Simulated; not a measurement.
**LiH2+ (singlet): PBE, revPBE, r2SCAN, PBE0 over a scan of the scale of all distances, cc-pVQZ**

Aim: run LiH2+ (singlet) with these functionals over a scan of the scale of all distances, and hold them against the top wave-function level at the same points.

Method: cc-pVQZ, all electrons in the functionals; program: unnamed code, Gaussian basis.

To be run: PBE, revPBE, r2SCAN, PBE0, at 0.864; 1.000; 1.119; 1.295; 1.490; 1.763; 2.038; 2.440.

22 further runs of the same task are left out: 19 that didn't finish, 3 set aside as unsound or not needed. Runs told in other sessions of the task aren't counted.

### Step 1. The system

The geometry derives from a PBE0/def2-TZVP stationary point (not a proven minimum). All distances are scaled together.

3 atoms, charge 1, spin multiplicity 1.

Atoms are counted from 1 here; the program's logs count them from 0.

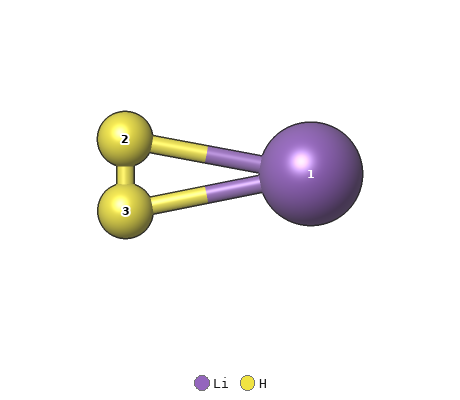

The structure; lithium purple, hydrogen yellow; atoms are numbered from 1 in the order of the file.

No dispersion term is added.

The geometry shown and the zero of energy belong to the point 1.000. The yardstick, UCCSD(T), and other wave-function levels (R restricted, U unrestricted, valence and pair active spaces) come from earlier runs.

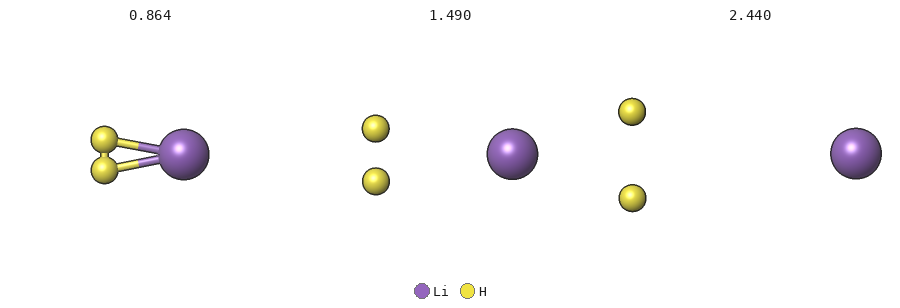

Three points of the scan; sticks are drawn by distance.

### Step 2. PBE, 0.864

Input file in.yaml:

```yaml
crystal:
  periodic: [false, false, false]
  atoms:
    - {symbol: Li, position_ang: [0.000000, 0.000000, -0.379928]}
    - {symbol: H, position_ang: [0.000000, 0.325829, 1.308154]}
    - {symbol: H, position_ang: [0.000000, -0.325829, 1.308154]}
basis:
  gaussian: {orbitals: cc-pVQZ}
total_charge: 1
hamiltonian: {xc: {name: PBE}}
output: {orbitals: {seedname: orbitals}}
```

Launch:

```sh
dft run in.yaml --threads 1 --pin off --events-out ev --progress --plain --max-ram 2393MiB
```

Log:

```text
Functional definition: PBE
  name "PBE"
  cite "Perdew, Burke & Ernzerhof, Phys. Rev. Lett. 77, 3865 (1996) doi:10.1103/PhysRevLett.77.3865"
  parent pbe
  parameter kappa = 0.804
  parameter beta = 0.06672455060314922
  exchange = pbe_x(kappa = kappa, mu = beta*pi^2/3)
  correlation = pbe_c(beta = beta)
284 factors; their error is unknown
mean field evaluation 1: about -228.0147 eV, gradient 1.9e1 eV
mean field evaluation 2: about -229.0196 eV, gradient 6.4e0 eV
mean field evaluation 4: about -229.1610 eV, gradient 2.8e-2 eV
mean field evaluation 8: about -229.1537 eV, gradient 6.7e-5 eV
mean field -229.15371699 eV, -8.4212437735 hartree, gradient 5.9e-6 eV, S^2 0.000000; 0 other end points of the search recorded, 0 dependent functions left out
reference -229.15373688 eV, -8.4212445043 hartree; 2, 2 occupied and 113, 113 virtual orbitals, 284 factors
Total energy: -229.15373688 eV, -8.4212445043 hartree
```

It took 0.69 s on 1 thread of Intel Xeon at 2.60GHz, shared host.

### Step 3. PBE, 1.000

Input file in.yaml:

```yaml
crystal:
  periodic: [false, false, false]
  atoms:
    - {symbol: Li, position_ang: [0.000000, 0.000000, -0.439732]}
    - {symbol: H, position_ang: [0.000000, 0.377117, 1.514067]}
    - {symbol: H, position_ang: [0.000000, -0.377117, 1.514067]}
basis:
  gaussian: {orbitals: cc-pVQZ}
total_charge: 1
hamiltonian: {xc: {name: PBE}}
output: {orbitals: {seedname: orbitals}}
```

Same command.

Log, shortened:

```text
Functional definition: PBE
  name "PBE"
  cite "Perdew, Burke & Ernzerhof, Phys. Rev. Lett. 77, 3865 (1996) doi:10.1103/PhysRevLett.77.3865"
  parent pbe
[...]
284 factors; their error is unknown
[...]
mean field -229.49262485 eV, -8.4336984075 hartree, gradient 3.6e-5 eV, S^2 0.000000; 0 other end points of the search recorded, 0 dependent functions left out
reference -229.49264565 eV, -8.4336991720 hartree; 2, 2 occupied and 113, 113 virtual orbitals, 284 factors
Total energy: -229.49264565 eV, -8.4336991720 hartree
```

Wall time 0.66 s (1 thread of Intel Xeon at 2.60GHz, shared host).

### Step 4. PBE, 1.119

Input file in.yaml:

```yaml
crystal:
  periodic: [false, false, false]
  atoms:
    - {symbol: Li, position_ang: [0.000000, 0.000000, -0.492060]}
    - {symbol: H, position_ang: [0.000000, 0.421994, 1.694241]}
    - {symbol: H, position_ang: [0.000000, -0.421994, 1.694241]}
basis:
  gaussian: {orbitals: cc-pVQZ}
total_charge: 1
hamiltonian: {xc: {name: PBE}}
output: {orbitals: {seedname: orbitals}}
```

Same command.

Log, shortened:

```text
Functional definition: PBE
  name "PBE"
  cite "Perdew, Burke & Ernzerhof, Phys. Rev. Lett. 77, 3865 (1996) doi:10.1103/PhysRevLett.77.3865"
  parent pbe
[...]
284 factors; their error is unknown
[...]
mean field -229.37477812 eV, -8.4293676201 hartree, gradient 6.1e-6 eV, S^2 0.000000; 0 other end points of the search recorded, 0 dependent functions left out
reference -229.37480096 eV, -8.4293684596 hartree; 2, 2 occupied and 113, 113 virtual orbitals, 284 factors
Total energy: -229.37480096 eV, -8.4293684596 hartree
```

Run time: 0.63 s. Hardware: 1 thread of Intel Xeon at 2.60GHz, shared host.

From 1.000: +2.7 kcal/mol.

### Step 5. PBE, 1.295

Input file in.yaml:

```yaml
crystal:
  periodic: [false, false, false]
  atoms:
    - {symbol: Li, position_ang: [0.000000, 0.000000, -0.569453]}
    - {symbol: H, position_ang: [0.000000, 0.488367, 1.960717]}
    - {symbol: H, position_ang: [0.000000, -0.488367, 1.960717]}
basis:
  gaussian: {orbitals: cc-pVQZ}
total_charge: 1
hamiltonian: {xc: {name: PBE}}
output: {orbitals: {seedname: orbitals}}
```

Launched as before.

Log, shortened:

```text
Functional definition: PBE
  name "PBE"
  cite "Perdew, Burke & Ernzerhof, Phys. Rev. Lett. 77, 3865 (1996) doi:10.1103/PhysRevLett.77.3865"
  parent pbe
[...]
284 factors; their error is unknown
[...]
mean field -228.88171725 eV, -8.4112479674 hartree, gradient 5.3e-6 eV, S^2 0.000000; 0 other end points of the search recorded, 0 dependent functions left out
reference -228.88174393 eV, -8.4112489478 hartree; 2, 2 occupied and 113, 113 virtual orbitals, 284 factors
Total energy: -228.88174393 eV, -8.4112489478 hartree
```

Wall time 0.72 s (1 thread of Intel Xeon at 2.60GHz, shared host).

From 1.000: +14.1 kcal/mol.

### Step 6. PBE, 1.490

Input file in.yaml:

```yaml
crystal:
  periodic: [false, false, false]
  atoms:
    - {symbol: Li, position_ang: [0.000000, 0.000000, -0.655200]}
    - {symbol: H, position_ang: [0.000000, 0.561904, 2.255960]}
    - {symbol: H, position_ang: [0.000000, -0.561904, 2.255960]}
basis:
  gaussian: {orbitals: cc-pVQZ}
total_charge: 1
hamiltonian: {xc: {name: PBE}}
output: {orbitals: {seedname: orbitals}}
```

The command is unchanged.

Log, shortened:

```text
Functional definition: PBE
  name "PBE"
  cite "Perdew, Burke & Ernzerhof, Phys. Rev. Lett. 77, 3865 (1996) doi:10.1103/PhysRevLett.77.3865"
  parent pbe
[...]
284 factors; their error is unknown
[...]
mean field -228.16924956 eV, -8.3850652625 hartree, gradient 9.3e-6 eV, S^2 0.000000; 0 other end points of the search recorded, 0 dependent functions left out
reference -228.16927970 eV, -8.3850663703 hartree; 2, 2 occupied and 113, 113 virtual orbitals, 284 factors
Total energy: -228.16927970 eV, -8.3850663703 hartree
```

Run time: 0.66 s. Hardware: 1 thread of Intel Xeon at 2.60GHz, shared host.

From 1.000: +30.5 kcal/mol.

### Step 7. PBE, 1.763

Input file in.yaml:

```yaml
crystal:
  periodic: [false, false, false]
  atoms:
    - {symbol: Li, position_ang: [0.000000, 0.000000, -0.775247]}
    - {symbol: H, position_ang: [0.000000, 0.664857, 2.669301]}
    - {symbol: H, position_ang: [0.000000, -0.664857, 2.669301]}
basis:
  gaussian: {orbitals: cc-pVQZ}
total_charge: 1
magnetization: {spin_polarized: true, initial_magnetization: 0}
hamiltonian: {xc: {name: PBE}}
output: {orbitals: {seedname: orbitals}}
```

The command is unchanged.

Log, shortened:

```text
Functional definition: PBE
  name "PBE"
  cite "Perdew, Burke & Ernzerhof, Phys. Rev. Lett. 77, 3865 (1996) doi:10.1103/PhysRevLett.77.3865"
  parent pbe
[...]
284 factors; their error is unknown
[...]
mean field -227.14714247 eV, -8.3475035197 hartree, gradient 9.4e-6 eV, S^2 0.000000; 0 other end points of the search recorded, 0 dependent functions left out
reference -227.14717642 eV, -8.3475047675 hartree; 2, 2 occupied and 113, 113 virtual orbitals, 284 factors
Total energy: -227.14717642 eV, -8.3475047675 hartree
```

Wall time 1.1 s (1 thread of Intel Xeon at 2.60GHz, shared host).

From the report: ⟨S²⟩ of the determinant 0.000 (pure singlet: 0.00).

From 1.000: +54.1 kcal/mol.

### Step 8. PBE, 2.038

Input file in.yaml:

```yaml
crystal:
  periodic: [false, false, false]
  atoms:
    - {symbol: Li, position_ang: [0.000000, 0.000000, -0.896173]}
    - {symbol: H, position_ang: [0.000000, 0.768564, 3.085669]}
    - {symbol: H, position_ang: [0.000000, -0.768564, 3.085669]}
basis:
  gaussian: {orbitals: cc-pVQZ}
total_charge: 1
magnetization: {spin_polarized: true, initial_magnetization: 0}
hamiltonian: {xc: {name: PBE}}
output: {orbitals: {seedname: orbitals}}
```

The command is unchanged.

Log, shortened:

```text
Functional definition: PBE
  name "PBE"
  cite "Perdew, Burke & Ernzerhof, Phys. Rev. Lett. 77, 3865 (1996) doi:10.1103/PhysRevLett.77.3865"
  parent pbe
[...]
284 factors; their error is unknown
[...]
mean field -226.21895989 eV, -8.3133934393 hartree, gradient 1.1e-5 eV, S^2 0.000000; 1 other end points of the search recorded, 0 dependent functions left out
reference -226.21899702 eV, -8.3133948038 hartree; 2, 2 occupied and 113, 113 virtual orbitals, 284 factors
Total energy: -226.21899702 eV, -8.3133948038 hartree
```

Wall time 2 s (1 thread of Intel Xeon at 2.60GHz, shared host).

From the report: ⟨S²⟩ of the determinant 0.000 (pure singlet: 0.00).

From 1.000: +75.5 kcal/mol.

### Step 9. PBE, 2.440

Input file in.yaml:

```yaml
crystal:
  periodic: [false, false, false]
  atoms:
    - {symbol: Li, position_ang: [0.000000, 0.000000, -1.072945]}
    - {symbol: H, position_ang: [0.000000, 0.920165, 3.694324]}
    - {symbol: H, position_ang: [0.000000, -0.920165, 3.694324]}
basis:
  gaussian: {orbitals: cc-pVQZ}
total_charge: 1
magnetization: {spin_polarized: true, initial_magnetization: 0}
hamiltonian: {xc: {name: PBE}}
output: {orbitals: {seedname: orbitals}}
```

The command is unchanged.

Log, shortened:

```text
Functional definition: PBE
  name "PBE"
  cite "Perdew, Burke & Ernzerhof, Phys. Rev. Lett. 77, 3865 (1996) doi:10.1103/PhysRevLett.77.3865"
  parent pbe
[...]
284 factors; their error is unknown
[...]
mean field -225.26238807 eV, -8.2782400733 hartree, gradient 1.7e-5 eV, S^2 0.495768; 2 other end points of the search recorded, 0 dependent functions left out
reference -225.26243603 eV, -8.2782418357 hartree; 2, 2 occupied and 113, 113 virtual orbitals, 284 factors
Total energy: -225.26243603 eV, -8.2782418357 hartree
```

It took 2.5 s on 1 thread of Intel Xeon at 2.60GHz, shared host.

From the report: ⟨S²⟩ of the determinant 0.496 (pure singlet: 0.00).

From 1.000: +97.6 kcal/mol.

### Step 10. revPBE, 0.864

Input file in.yaml:

```yaml
crystal:
  periodic: [false, false, false]
  atoms:
    - {symbol: Li, position_ang: [0.000000, 0.000000, -0.379928]}
    - {symbol: H, position_ang: [0.000000, 0.325829, 1.308154]}
    - {symbol: H, position_ang: [0.000000, -0.325829, 1.308154]}
basis:
  gaussian: {orbitals: cc-pVQZ}
total_charge: 1
hamiltonian: {xc: {name: revPBE}}
```

The command is unchanged.

Log, shortened:

```text
Functional definition: revPBE
  name "revPBE"
  cite "Zhang & Yang, Phys. Rev. Lett. 80, 890 (1998) doi:10.1103/PhysRevLett.80.890"
  cite "Perdew, Burke & Ernzerhof, Phys. Rev. Lett. 77, 3865 (1996) doi:10.1103/PhysRevLett.77.3865"
[...]
284 factors; their error is unknown
[...]
mean field -230.06656195 eV, -8.4547902070 hartree, gradient 8.4e-6 eV, S^2 0.000000; 0 other end points of the search recorded, 0 dependent functions left out
reference -230.06658643 eV, -8.4547911066 hartree; 2, 2 occupied and 113, 113 virtual orbitals, 284 factors
Total energy: -230.06658643 eV, -8.4547911066 hartree
```

It took 0.66 s on 1 thread of Intel Xeon at 2.60GHz, shared host.

### Step 11. revPBE, 1.000

Input file in.yaml:

```yaml
crystal:
  periodic: [false, false, false]
  atoms:
    - {symbol: Li, position_ang: [0.000000, 0.000000, -0.439732]}
    - {symbol: H, position_ang: [0.000000, 0.377117, 1.514067]}
    - {symbol: H, position_ang: [0.000000, -0.377117, 1.514067]}
basis:
  gaussian: {orbitals: cc-pVQZ}
total_charge: 1
hamiltonian: {xc: {name: revPBE}}
```

Same command.

Log, shortened:

```text
Functional definition: revPBE
  name "revPBE"
  cite "Zhang & Yang, Phys. Rev. Lett. 80, 890 (1998) doi:10.1103/PhysRevLett.80.890"
  cite "Perdew, Burke & Ernzerhof, Phys. Rev. Lett. 77, 3865 (1996) doi:10.1103/PhysRevLett.77.3865"
[...]
284 factors; their error is unknown
[...]
mean field -230.40893367 eV, -8.4673721357 hartree, gradient 1.1e-5 eV, S^2 0.000000; 0 other end points of the search recorded, 0 dependent functions left out
reference -230.40895952 eV, -8.4673730856 hartree; 2, 2 occupied and 113, 113 virtual orbitals, 284 factors
Total energy: -230.40895952 eV, -8.4673730856 hartree
```

Run time: 0.69 s. Hardware: 1 thread of Intel Xeon at 2.60GHz, shared host.

### Step 12. revPBE, 1.119

Input file in.yaml:

```yaml
crystal:
  periodic: [false, false, false]
  atoms:
    - {symbol: Li, position_ang: [0.000000, 0.000000, -0.492060]}
    - {symbol: H, position_ang: [0.000000, 0.421994, 1.694241]}
    - {symbol: H, position_ang: [0.000000, -0.421994, 1.694241]}
basis:
  gaussian: {orbitals: cc-pVQZ}
total_charge: 1
hamiltonian: {xc: {name: revPBE}}
```

Launched as before.

Log, shortened:

```text
Functional definition: revPBE
  name "revPBE"
  cite "Zhang & Yang, Phys. Rev. Lett. 80, 890 (1998) doi:10.1103/PhysRevLett.80.890"
  cite "Perdew, Burke & Ernzerhof, Phys. Rev. Lett. 77, 3865 (1996) doi:10.1103/PhysRevLett.77.3865"
[...]
284 factors; their error is unknown
[...]
mean field -230.29200935 eV, -8.4630752459 hartree, gradient 1.3e-5 eV, S^2 0.000000; 0 other end points of the search recorded, 0 dependent functions left out
reference -230.29203814 eV, -8.4630763040 hartree; 2, 2 occupied and 113, 113 virtual orbitals, 284 factors
Total energy: -230.29203814 eV, -8.4630763040 hartree
```

Run time: 0.63 s. Hardware: 1 thread of Intel Xeon at 2.60GHz, shared host.

From 1.000: +2.7 kcal/mol.

### Step 13. revPBE, 1.295

Input file in.yaml:

```yaml
crystal:
  periodic: [false, false, false]
  atoms:
    - {symbol: Li, position_ang: [0.000000, 0.000000, -0.569453]}
    - {symbol: H, position_ang: [0.000000, 0.488367, 1.960717]}
    - {symbol: H, position_ang: [0.000000, -0.488367, 1.960717]}
basis:
  gaussian: {orbitals: cc-pVQZ}
total_charge: 1
hamiltonian: {xc: {name: revPBE}}
```

The command is unchanged.

Log, shortened:

```text
Functional definition: revPBE
  name "revPBE"
  cite "Zhang & Yang, Phys. Rev. Lett. 80, 890 (1998) doi:10.1103/PhysRevLett.80.890"
  cite "Perdew, Burke & Ernzerhof, Phys. Rev. Lett. 77, 3865 (1996) doi:10.1103/PhysRevLett.77.3865"
[...]
284 factors; their error is unknown
[...]
mean field -229.79794791 eV, -8.4449188231 hartree, gradient 1.3e-5 eV, S^2 0.000000; 0 other end points of the search recorded, 0 dependent functions left out
reference -229.79798175 eV, -8.4449200667 hartree; 2, 2 occupied and 113, 113 virtual orbitals, 284 factors
Total energy: -229.79798175 eV, -8.4449200667 hartree
```

It took 0.69 s on 1 thread of Intel Xeon at 2.60GHz, shared host.

From 1.000: +14.1 kcal/mol.

### Step 14. revPBE, 1.490

Input file in.yaml:

```yaml
crystal:
  periodic: [false, false, false]
  atoms:
    - {symbol: Li, position_ang: [0.000000, 0.000000, -0.655200]}
    - {symbol: H, position_ang: [0.000000, 0.561904, 2.255960]}
    - {symbol: H, position_ang: [0.000000, -0.561904, 2.255960]}
basis:
  gaussian: {orbitals: cc-pVQZ}
total_charge: 1
hamiltonian: {xc: {name: revPBE}}
```

Launched as before.

Log, shortened:

```text
Functional definition: revPBE
  name "revPBE"
  cite "Zhang & Yang, Phys. Rev. Lett. 80, 890 (1998) doi:10.1103/PhysRevLett.80.890"
  cite "Perdew, Burke & Ernzerhof, Phys. Rev. Lett. 77, 3865 (1996) doi:10.1103/PhysRevLett.77.3865"
[...]
284 factors; their error is unknown
[...]
mean field -229.08306011 eV, -8.4186471810 hartree, gradient 1.9e-5 eV, S^2 0.000000; 0 other end points of the search recorded, 0 dependent functions left out
reference -229.08309851 eV, -8.4186485920 hartree; 2, 2 occupied and 113, 113 virtual orbitals, 284 factors
Total energy: -229.08309851 eV, -8.4186485920 hartree
```

It took 0.64 s on 1 thread of Intel Xeon at 2.60GHz, shared host.

From 1.000: +30.6 kcal/mol.

[end of part 1 of 3]
